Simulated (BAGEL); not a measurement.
**AlCl (SMILES [Al][Cl]) at PBE0/aug-cc-pVTZ (density fitting with qzvpp-jkfit)**

Aim: the energy change on altering one bond length of AlCl at PBE0/aug-cc-pVTZ (density fitting with qzvpp-jkfit), from 2 runs. 

The calculation is run with BAGEL 1.2.2.

3 further runs of the same task are left out: 3 set aside as unsound or not needed.

**Experimental background.**

For the free AlCl molecule, ultraviolet absorption in laser-ablated gas cooled by helium puts the A¹Π(v′=0) ← X¹Σ⁺(v=0) Q branch of Al³⁵Cl, a peak of overlapping lines, at 38237.4877 ± 0.0005 cm⁻¹ [1]. Laser-induced fluorescence in a cryogenic buffer-gas beam used the same Q transitions, at a nominal wavelength of 261.5 nm [2]. A Dunham fit to the absorption data, which cover only the 0–0 and 1–1 bands, gives a minimum-to-minimum energy Tₑ of 38253.22 ± 0.02 cm⁻¹ [1]. The Q-branch peak lies about 16 cm⁻¹ below this, chiefly because the zero-point energy is smaller in the A state.

For the A state, the fit gives harmonic frequencies ωₑ of 452.54 ± 0.05 cm⁻¹ (Al³⁵Cl) and 447.19 ± 0.05 cm⁻¹ (Al³⁷Cl) [1]; anharmonicity puts the fundamentals about 11 cm⁻¹ lower. The rotational constants Bₑ are 0.24535 ± 0.00002 and 0.23958 ± 0.00002 cm⁻¹, respectively [1]. The equilibrium bond length is reported as 2.1220 Å [1], but Bₑ implies a bond about 0.002 Å longer, so the third decimal is doubtful.

For the a³Π₁ state, two experimental Tₑ values quoted from earlier work are 24593.84 and 24855.46 cm⁻¹ [1]. Their difference is close to the zero-point energy of the triplet state, so the higher value may refer to its v=0 level, counted from the ground-state minimum, rather than to its own minimum. The same two experiments give a³Π₁–a³Π₀ splittings of 65.84 and 62.36 cm⁻¹, and a³Π₂–a³Π₁ splittings of 64.16 and 64.29 cm⁻¹ [1]; the spread is thus much larger for the lower interval.

Sources

[1] "Spectroscopy on the $A^1\Pi \leftarrow X^1\Sigma^+$ Transition of Buffer-Gas Cooled AlCl" (2021, arXiv:2105.01211)
[2] "Low Duty Cycle Pulsed UV Technique for Spectroscopy of Aluminum Monochloride" (2024, arXiv:2406.03483)

The runs below aren't set against these values.

## (1) The structure to begin with

The species is AlCl (2 atoms), meant as a singlet with charge 0. As SMILES, `[Al][Cl]`. The bond length is the measured one.

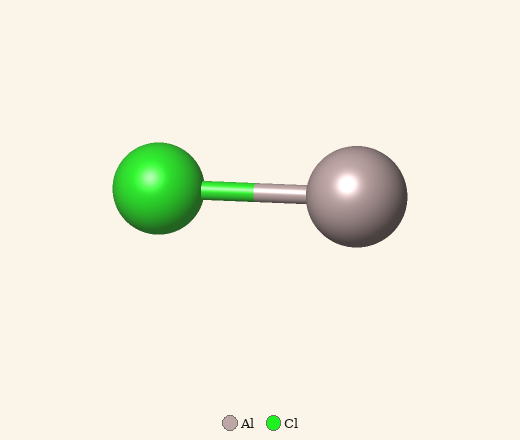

Viewed from a chosen angle; aluminium light grey, chlorine green.

## (2) A single-point energy at PBE0/aug-cc-pVTZ (density fitting with qzvpp-jkfit)

dft.json reads:

```json
{ "bagel": [

{
  "title": "molecule",
  "basis": "aug-cc-pvtz.json",
  "df_basis": "qzvpp-jkfit",
  "angstrom": true,
  "geometry": [
    { "atom": "Al", "xyz": [    0.000000,    0.000000,    0.000000 ] },
    { "atom": "Cl", "xyz": [    0.000000,    0.000000,    2.130113 ] }
  ]
},
{ "title": "ks", "xc_func": "pbe0" },
{ "title": "print", "file": "orbitals.molden", "orbitals": true }

]}
```

The basis set aug-cc-pVTZ is read from a file made from the Basis Set Exchange's data (not shown).

The run is started by

```bash
$ BAGEL_NUM_THREADS=1 BAGEL dft.json > dft.out
```

Output:

```text
* using 1 threads per process

  ===============================================================
  ===============================================================

  *** Geometry ***

  { "atom" : "Al", "xyz" : [      0.000000,      0.000000,      0.000000 ] },
  { "atom" : "Cl", "xyz" : [      0.000000,      0.000000,      4.025330 ] },

  Number of auxiliary basis functions:      256

  Since a DF basis is specified, we compute 2- and 3-index integrals:
    o Being stored without compression. Storage requirement is 0.020 GB

  Number of basis functions:      100
  Number of electrons      :       30

    * METHOD: MOLECULE                             0.09

  *** Kohn-Sham DFT ***

    * Removing 1867 points whose weight is below 1.00e-10
    * Grid points: 27945

  === Nuclear Repulsion ===
    54.9023284483

       - DIIS with orbital gradients will be used.

  === KS iteration (pbe0 / aug-cc-pvtz.json) ===
      0       -673.55323148          0.09754456           0.11
      1       -685.29841927          0.13164899           0.08
      2       -693.46680550          0.07689589           0.08
      3       -699.17279524          0.07498696           0.08
      4       -702.32540386          0.01490518           0.08
      5       -702.34129643          0.01569631           0.08
      6       -702.41745671          0.00767987           0.08
      7       -702.44284079          0.00275311           0.08
      8       -702.44619807          0.00036256           0.08
      9       -702.44625826          0.00003003           0.08
     10       -702.44625892          0.00000391           0.08
     11       -702.44625893          0.00000103           0.08
     12       -702.44625893          0.00000046           0.08
     13       -702.44625893          0.00000008           0.08
     14       -702.44625893          0.00000002           0.08
     15       -702.44625893          0.00000000           0.08
    * SCF iteration converged.

    * Permanent dipole moment:
           (    0.000000,     0.000000,     0.583635) a.u.

    * METHOD: KS                                   1.42

    * METHOD: PRINT                                0.03

  ===============================================================
```

Run time: 1.7 s. Hardware: 1 thread of Arm Neoverse V1, shared host; peak memory 0.17 GiB.

## (3) The distorted shape, same level

job.json reads:

```json
{ "bagel" : [

{
  "title" : "molecule",
  "basis" : "aug-cc-pvtz.json",
  "df_basis" : "qzvpp-jkfit",
  "angstrom" : "true",
  "geometry" : [
    { "atom" : "Al", "xyz" : [       0.000000,       0.000000,      -1.065087 ] },
    { "atom" : "Cl", "xyz" : [       0.000000,       0.000000,       2.130113 ] }
  ]
},

{
  "title" : "ks",
  "xc_func" : "pbe0"
},

{
  "title" : "print",
  "file" : "orbitals.molden",
  "orbitals" : "true"
}

]}
```

The basis set aug-cc-pVTZ is read from a file made from the Basis Set Exchange's data (not shown).

The run is started by

```bash
$ BAGEL_NUM_THREADS=1 BAGEL job.json > job.out
```

Output:

```text
* using 1 threads per process

  ===============================================================
  ===============================================================

  *** Geometry ***

  { "atom" : "Al", "xyz" : [      0.000000,      0.000000,     -2.012723 ] },
  { "atom" : "Cl", "xyz" : [      0.000000,      0.000000,      4.025330 ] },

  Number of auxiliary basis functions:      256

  Since a DF basis is specified, we compute 2- and 3-index integrals:
    o Being stored without compression. Storage requirement is 0.020 GB

  Number of basis functions:      100
  Number of electrons      :       30

    * METHOD: MOLECULE                             0.09

  *** Kohn-Sham DFT ***

    * Removing 1328 points whose weight is below 1.00e-10
    * Grid points: 28484

  === Nuclear Repulsion ===
    36.6012029163

       - DIIS with orbital gradients will be used.

  === KS iteration (pbe0 / aug-cc-pvtz.json) ===
      0       -673.25625556          0.08480442           0.11
      1       -684.81737568          0.11728719           0.08
      2       -624.81547300          0.14217991           0.08
      3       -688.49657221          0.06936623           0.08
      4       -699.54699070          0.03804975           0.08
      5       -702.08650869          0.02143288           0.08
      6       -702.28860439          0.01043747           0.08
      7       -702.31134709          0.00823296           0.08
      8       -702.35187843          0.00499472           0.08
      9       -702.36344840          0.00336396           0.08
     10       -702.37213075          0.00013854           0.08
     11       -702.37214829          0.00002812           0.08
     12       -702.37214874          0.00000734           0.08
     13       -702.37214880          0.00000063           0.08
     14       -702.37214880          0.00000024           0.08
     15       -702.37214880          0.00000006           0.08
     16       -702.37214880          0.00000001           0.08
    * SCF iteration converged.

    * Permanent dipole moment:
           (    0.000000,     0.000000,     3.346853) a.u.

    * METHOD: KS                                   1.51

    * METHOD: PRINT                                0.03

  ===============================================================
```

Run time: 1.8 s. Hardware: 1 thread of Arm Neoverse V1, shared host; peak memory 0.17 GiB.

## (4) What came out

Level: PBE0/aug-cc-pVTZ (density fitting with qzvpp-jkfit).

```
                                                           quantity          value
                                          first shape: total energy  -702.44626 Eh
                                         first shape: dipole moment         1.48 D
                                           first shape: HOMO energy       -7.00 eV
                                           first shape: LUMO energy       -1.69 eV
                                         first shape: HOMO–LUMO gap        5.31 eV
                                      distorted shape: total energy  -702.37215 Eh
                                     distorted shape: dipole moment         8.51 D
                                       distorted shape: HOMO energy       -6.73 eV
                                       distorted shape: LUMO energy       -3.14 eV
                                     distorted shape: HOMO–LUMO gap        3.59 eV
energy change with the Al1–Cl2 bond stretched from 2.130 to 3.195 Å       2.017 eV
```

**Reading.** With the Al1–Cl2 bond stretched from 2.130 to 3.195 Å the energy rises by 2.02 eV (195 kJ/mol). The first shape isn't relaxed at this level, so the change isn't measured from a minimum.
